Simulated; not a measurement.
AlN: single-point calculation (part 1 of 2)

System: AlN (P6₃mc, 72 atoms in the cell).
Method: DFT, PBE, plane waves, PAW, no spin polarisation.

The structure derives from a Materials Project entry.

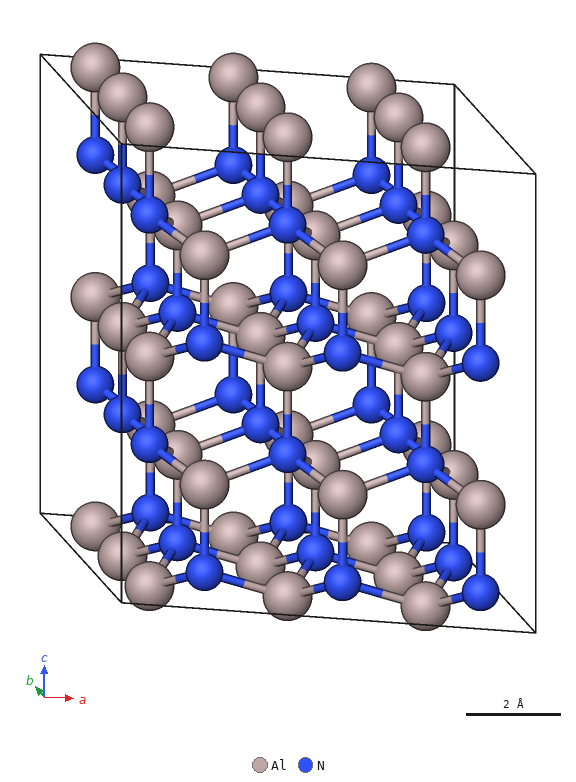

*The structure (ball-and-stick view of the cell of the calculation, seen slightly off an axis).*

## Summary

```json
{"quantity": "outcome", "value": "converged"}
{"quantity": "space group (tolerance 0.01 Å)", "value": "P6₃mc (186)"}
{"quantity": "electrons treated", "value": "288"}
{"quantity": "free energy", "value": "−33273.1165 eV"}
{"quantity": "Fermi energy", "value": "8.961 eV"}
{"quantity": "gap on the k-point mesh", "value": "4.03 eV"}
{"quantity": "pressure", "value": "0.00 GPa"}
{"quantity": "largest force (length of the vector)", "value": "0.002 eV/Å"}
{"quantity": "hardware", "value": "8 threads of AMD EPYC (Zen 3), 189 GiB of memory available, shared host"}
{"quantity": "wall time", "value": "11 s (CPU time 75 s)"}
{"quantity": "peak memory", "value": "3.5 GiB"}
```

Settings chosen away from the usual ones: basis.xc_grid set to 3 (from 2).

## The input
```yaml
crystal:
  lattice:
    - [4.6953126305, -8.1325200335, 0.0]
    - [-9.3906252611, 0.0, 0.0]
    - [0.0, 0.0, -10.0360866415]
  atoms:
    - { symbol: Al, position: [0.5555555556, 0.4444444444, 0.2503828871] }
    - { symbol: Al, position: [0.5555555556, 0.4444444444, 0.7503828871] }
    - { symbol: Al, position: [0.2222222222, 0.4444444444, 0.2503828871] }
    - { symbol: Al, position: [0.2222222222, 0.4444444444, 0.7503828871] }
    - { symbol: Al, position: [0.8888888889, 0.4444444444, 0.2503828871] }
    - { symbol: Al, position: [0.8888888889, 0.4444444444, 0.7503828871] }
    - { symbol: Al, position: [0.5555555556, 0.1111111111, 0.2503828871] }
    - { symbol: Al, position: [0.5555555556, 0.1111111111, 0.7503828871] }
    - { symbol: Al, position: [0.2222222222, 0.1111111111, 0.2503828871] }
    - { symbol: Al, position: [0.2222222222, 0.1111111111, 0.7503828871] }
    - { symbol: Al, position: [0.8888888889, 0.1111111111, 0.2503828871] }
    - { symbol: Al, position: [0.8888888889, 0.1111111111, 0.7503828871] }
    - { symbol: Al, position: [0.5555555556, 0.7777777778, 0.2503828871] }
    - { symbol: Al, position: [0.5555555556, 0.7777777778, 0.7503828871] }
    - { symbol: Al, position: [0.2222222222, 0.7777777778, 0.2503828871] }
    - { symbol: Al, position: [0.2222222222, 0.7777777778, 0.7503828871] }
    - { symbol: Al, position: [0.8888888889, 0.7777777778, 0.2503828871] }
    - { symbol: Al, position: [0.8888888889, 0.7777777778, 0.7503828871] }
    - { symbol: Al, position: [0.4444444444, 0.5555555556, 0.0003828871] }
    - { symbol: Al, position: [0.4444444444, 0.5555555556, 0.5003828871] }
    - { symbol: Al, position: [0.1111111111, 0.5555555556, 0.0003828871] }
    - { symbol: Al, position: [0.1111111111, 0.5555555556, 0.5003828871] }
    - { symbol: Al, position: [0.7777777778, 0.5555555556, 0.0003828871] }
    - { symbol: Al, position: [0.7777777778, 0.5555555556, 0.5003828871] }
    - { symbol: Al, position: [0.4444444444, 0.2222222222, 0.0003828871] }
    - { symbol: Al, position: [0.4444444444, 0.2222222222, 0.5003828871] }
    - { symbol: Al, position: [0.1111111111, 0.2222222222, 0.0003828871] }
    - { symbol: Al, position: [0.1111111111, 0.2222222222, 0.5003828871] }
    - { symbol: Al, position: [0.7777777778, 0.2222222222, 0.0003828871] }
    - { symbol: Al, position: [0.7777777778, 0.2222222222, 0.5003828871] }
    - { symbol: Al, position: [0.4444444444, 0.8888888889, 0.0003828871] }
    - { symbol: Al, position: [0.4444444444, 0.8888888889, 0.5003828871] }
    - { symbol: Al, position: [0.1111111111, 0.8888888889, 0.0003828871] }
    - { symbol: Al, position: [0.1111111111, 0.8888888889, 0.5003828871] }
    - { symbol: Al, position: [0.7777777778, 0.8888888889, 0.0003828871] }
    - { symbol: Al, position: [0.7777777778, 0.8888888889, 0.5003828871] }
    - { symbol: "N", position: [0.5555555556, 0.4444444444, 0.0596171129] }
    - { symbol: "N", position: [0.5555555556, 0.4444444444, 0.5596171129] }
    - { symbol: "N", position: [0.2222222222, 0.4444444444, 0.0596171129] }
    - { symbol: "N", position: [0.2222222222, 0.4444444444, 0.5596171129] }
    - { symbol: "N", position: [0.8888888889, 0.4444444444, 0.0596171129] }
    - { symbol: "N", position: [0.8888888889, 0.4444444444, 0.5596171129] }
    - { symbol: "N", position: [0.5555555556, 0.1111111111, 0.0596171129] }
    - { symbol: "N", position: [0.5555555556, 0.1111111111, 0.5596171129] }
    - { symbol: "N", position: [0.2222222222, 0.1111111111, 0.0596171129] }
    - { symbol: "N", position: [0.2222222222, 0.1111111111, 0.5596171129] }
    - { symbol: "N", position: [0.8888888889, 0.1111111111, 0.0596171129] }
    - { symbol: "N", position: [0.8888888889, 0.1111111111, 0.5596171129] }
    - { symbol: "N", position: [0.5555555556, 0.7777777778, 0.0596171129] }
    - { symbol: "N", position: [0.5555555556, 0.7777777778, 0.5596171129] }
    - { symbol: "N", position: [0.2222222222, 0.7777777778, 0.0596171129] }
    - { symbol: "N", position: [0.2222222222, 0.7777777778, 0.5596171129] }
    - { symbol: "N", position: [0.8888888889, 0.7777777778, 0.0596171129] }
    - { symbol: "N", position: [0.8888888889, 0.7777777778, 0.5596171129] }
    - { symbol: "N", position: [0.4444444444, 0.5555555556, 0.3096171129] }
    - { symbol: "N", position: [0.4444444444, 0.5555555556, 0.8096171129] }
    - { symbol: "N", position: [0.1111111111, 0.5555555556, 0.3096171129] }
    - { symbol: "N", position: [0.1111111111, 0.5555555556, 0.8096171129] }
    - { symbol: "N", position: [0.7777777778, 0.5555555556, 0.3096171129] }
    - { symbol: "N", position: [0.7777777778, 0.5555555556, 0.8096171129] }
    - { symbol: "N", position: [0.4444444444, 0.2222222222, 0.3096171129] }
    - { symbol: "N", position: [0.4444444444, 0.2222222222, 0.8096171129] }
    - { symbol: "N", position: [0.1111111111, 0.2222222222, 0.3096171129] }
    - { symbol: "N", position: [0.1111111111, 0.2222222222, 0.8096171129] }
    - { symbol: "N", position: [0.7777777778, 0.2222222222, 0.3096171129] }
    - { symbol: "N", position: [0.7777777778, 0.2222222222, 0.8096171129] }
    - { symbol: "N", position: [0.4444444444, 0.8888888889, 0.3096171129] }
    - { symbol: "N", position: [0.4444444444, 0.8888888889, 0.8096171129] }
    - { symbol: "N", position: [0.1111111111, 0.8888888889, 0.3096171129] }
    - { symbol: "N", position: [0.1111111111, 0.8888888889, 0.8096171129] }
    - { symbol: "N", position: [0.7777777778, 0.8888888889, 0.3096171129] }
    - { symbol: "N", position: [0.7777777778, 0.8888888889, 0.8096171129] }
basis:
  ecutwfc: 420
  xc_grid: 3
kpoints:
  mp_grid: { grid: [2, 2, 2], shift: [0.0, 0.0, 0.0] }
hamiltonian:
  xc: pbe
scf:
  occupations: { method: gaussian, width: 0.01 }
output:
  forces: true
  eigenvalues: true
  stress: true
```

Run as:
```bash
dft run input.yaml --threads 8 --pin off --max-ram 20480MiB --backend cpu --events-out ev --progress --plain --runs-dir out
```

## The program's output
```
Engine: dft, x86_64-unknown-linux-gnu
Pseudopotentials: kind: paw
Pseudopotential: Al, paw, valence charge 3, recommended cutoff 420 eV (normal), Al.paw
Pseudopotential: N, paw, valence charge 5, recommended cutoff 420 eV (normal), N.paw
Functional definition: PBE
  parameter kappa = 0.804
  parameter beta = 0.06672455060314922
  exchange = pbe_x(kappa = kappa, mu = beta*pi^2/3)
  correlation = pbe_c(beta = beta)
Crystal: 72 atoms, lattice volume = 766.450 Å³
Basis set: ecut = 420 eV, 14913 PW (Γ), exchange–correlation on 192×192×216 points (27 copies of the dense FFT grid, shifted against one another)
Bands: 216, of which v1, the nominal top of the filled ones, is band 144 counted from 1 (143 counted from 0)
Symmetry: 216 space group operations
Space group: P63mc (ITA 186), of the structure as read, at distance tolerance 9.2e-5 Å
k-points: 4 of 8
Non-local potential: Al, projectors of the file, l = 0: 2, l = 1: 2, l = 2: 1
Non-local potential: N, projectors of the file, l = 0: 2, l = 1: 2, l = 2: 1
PAW form: soft (Blöchl's): semilocal exchange-correlation on the pseudo side does not see the compensation charge
PAW one-centre angular grid: Al, 110 points (default); XC on 64 Gauss nodes
PAW one-centre angular grid: N, 110 points (default); XC on 64 Gauss nodes
Initial density: superposition of atomic densities (neutral atoms: chi_scale 0, normalization atom), corrected by the library's trained network
Initial wavefunctions: pseudopotential atomic-orbital guess
Functional: x = pbe(κ = 0.804, μ = 0.2195149727645171), c = pbe(β = 0.06672455060314922)
SCF iter   1: F=—  HF=-33273.114172 eV  |F-HF|=—  |Δ(HF+E_count)|=         —  Δρ=7.73e-4  dr2=1.77e-3  ethr=1.77e-3  ⟨swp⟩=6.0  Hψ=3777  notcnv=0  defer=95
preconditioner: auto → Resta (q_TF=auto, 2.318 Å⁻¹)  ε∞=4.1  [insulator: Δε(μ)=4.031 eV  Ē_g=12.982 eV  σ=0.010 eV  W_gap=1.00  n_scr=156 (ndim 8)  ℏωp=22.8 eV  f_vac=0.000  D(μ)=0.00/eV (n_scr^D=0)  ε∞_Penn≈4.1]
SCF iter   2: F=—  HF=-33273.114279 eV  |F-HF|=—  |Δ(HF+E_count)|=   1.07e-4  Δρ=4.29e-4  dr2=5.32e-4  ethr=6.16e-7  ⟨swp⟩=2.0  Hψ=1598  notcnv=0  defer=256
SCF iter   3: F=—  HF=-33273.115943 eV  |F-HF|=—  |Δ(HF+E_count)|=   1.66e-3  Δρ=6.76e-5  dr2=2.10e-5  ethr=1.85e-7  ⟨swp⟩=2.0  Hψ=1206  notcnv=0  defer=57
automatic band count: iteration 3 solves 166 bands in place of 216: the levels show a gap, and the empty bands left out lie too high to hold charge; the band table lists the bands solved (type scf.n_extra_bands for more)
SCF iter   4: F=—  HF=-33273.116546 eV  |F-HF|=—  |Δ(HF+E_count)|=   6.04e-4  Δρ=2.97e-5  dr2=6.67e-6  ethr=7.30e-9  ⟨swp⟩=2.0  Hψ=1174  notcnv=0  defer=57
SCF iter   5: F=—  HF=-33273.116546 eV  |F-HF|=—  |Δ(HF+E_count)|=   5.43e-7  Δρ=1.36e-5  dr2=9.04e-7  ethr=2.31e-9  ⟨swp⟩=2.0  Hψ=1174  notcnv=0  defer=57
SCF iter   6: F=-33273.116546 eV  HF=-33273.116546 eV  |F-HF|=1.69e-8  |Δ(HF+E_count)|=   9.91e-8  Δρ=1.56e-6  dr2=1.20e-8  ethr=3.47e-11  ⟨swp⟩=7.0  Hψ=2917  notcnv=0
SCF 1 converged in 6 iterations: F = -33273.116546 eV  dr2 = 1.20e-8
  greatest PAW one-centre occupation: 0.787 electrons in one spin orbital (limit 2), on the N atom at site 71 (counted from 0), in its partial waves of l = 0
SCF converged after 6 iterations
Free energy (F): -33273.116546 eV
Harris-Foulkes:  -33273.116546 eV  (|F-HF|=1.69e-8)
Internal energy: -33273.116546 eV  (E = F + TS)
E sigma→0 (E₀):  -33273.116546 eV
Fermi energy:    8.960866 eV
--- Per-component energies (eV) ---
  E_band       = 501.595857
  E_kinetic    = 5711.990918
  E_local      = -8129.190653  (includes V_loc(G=0)·N_el)
  E_nonlocal   = 1988.980223
  E_hartree    = 2819.751573
  E_xc         = -3658.514934
  E_vxc        = -3876.859145  (∫ρ·V_xc dr)
  E_paw        = -21421.217837  (= ΣΔE_a)
  E_vpaw       = -832.831367  (= ΣTr[D̂ρ^β])
  E_aug_tail   = 0.003517  (compensation charges beyond the density's cutoff)
  E_ewald      = -10584.919353
  E_smearing   = -0.000000  (= −TS)
  E_closure    = -0.000000  (closes the sum)
  Σ components = -33273.116546   (vs F -33273.116546, Δ=0.00e0)
--- Forces (eV/Å), atoms counted from 1 ---
  atom   1  Al     0.00000000     0.00000000    -0.00154062
  atom   2  Al     0.00000000     0.00000000    -0.00154062
  atom   3  Al     0.00000000     0.00000000    -0.00154062
  atom   4  Al     0.00000000     0.00000000    -0.00154062
  atom   5  Al     0.00000000     0.00000000    -0.00154062
  atom   6  Al     0.00000000    -0.00000000    -0.00154062
  atom   7  Al     0.00000000     0.00000000    -0.00154062
  atom   8  Al     0.00000000     0.00000000    -0.00154062
  atom   9  Al     0.00000000     0.00000000    -0.00154062
  atom  10  Al     0.00000000     0.00000000    -0.00154062
  atom  11  Al     0.00000000    -0.00000000    -0.00154062
  atom  12  Al     0.00000000     0.00000000    -0.00154062
  atom  13  Al     0.00000000     0.00000000    -0.00154062
  atom  14  Al     0.00000000     0.00000000    -0.00154062
  atom  15  Al     0.00000000     0.00000000    -0.00154062
  atom  16  Al     0.00000000     0.00000000    -0.00154062
  atom  17  Al     0.00000000     0.00000000    -0.00154062
  atom  18  Al     0.00000000     0.00000000    -0.00154062
  atom  19  Al    -0.00000000    -0.00000000    -0.00154062
  atom  20  Al    -0.00000000    -0.00000000    -0.00154062
  atom  21  Al    -0.00000000    -0.00000000    -0.00154062
  atom  22  Al    -0.00000000    -0.00000000    -0.00154062
  atom  23  Al    -0.00000000    -0.00000000    -0.00154062
  atom  24  Al    -0.00000000    -0.00000000    -0.00154062
  atom  25  Al    -0.00000000    -0.00000000    -0.00154062
  atom  26  Al    -0.00000000    -0.00000000    -0.00154062
  atom  27  Al    -0.00000000    -0.00000000    -0.00154062
  atom  28  Al    -0.00000000    -0.00000000    -0.00154062
  atom  29  Al    -0.00000000    -0.00000000    -0.00154062
  atom  30  Al    -0.00000000    -0.00000000    -0.00154062
  atom  31  Al    -0.00000000    -0.00000000    -0.00154062
  atom  32  Al    -0.00000000    -0.00000000    -0.00154062
  atom  33  Al    -0.00000000     0.00000000    -0.00154062
  atom  34  Al    -0.00000000    -0.00000000    -0.00154062
  atom  35  Al    -0.00000000    -0.00000000    -0.00154062
  atom  36  Al    -0.00000000    -0.00000000    -0.00154062
  atom  37  N      0.00000000     0.00000000     0.00153788
  atom  38  N     -0.00000000     0.00000000     0.00153788
  atom  39  N      0.00000000    -0.00000000     0.00153788
  atom  40  N      0.00000000    -0.00000000     0.00153788
  atom  41  N      0.00000000    -0.00000000     0.00153788
  atom  42  N      0.00000000    -0.00000000     0.00153788
  atom  43  N      0.00000000    -0.00000000     0.00153788
  atom  44  N      0.00000000    -0.00000000     0.00153788
  atom  45  N      0.00000000    -0.00000000     0.00153788
  atom  46  N      0.00000000     0.00000000     0.00153788
  atom  47  N      0.00000000    -0.00000000     0.00153788
  atom  48  N      0.00000000    -0.00000000     0.00153788
  atom  49  N      0.00000000    -0.00000000     0.00153788
  atom  50  N      0.00000000     0.00000000     0.00153788
  atom  51  N      0.00000000     0.00000000     0.00153788
  atom  52  N      0.00000000     0.00000000     0.00153788
  atom  53  N      0.00000000     0.00000000     0.00153788
  atom  54  N      0.00000000     0.00000000     0.00153788
  atom  55  N      0.00000000     0.00000000     0.00153788
```
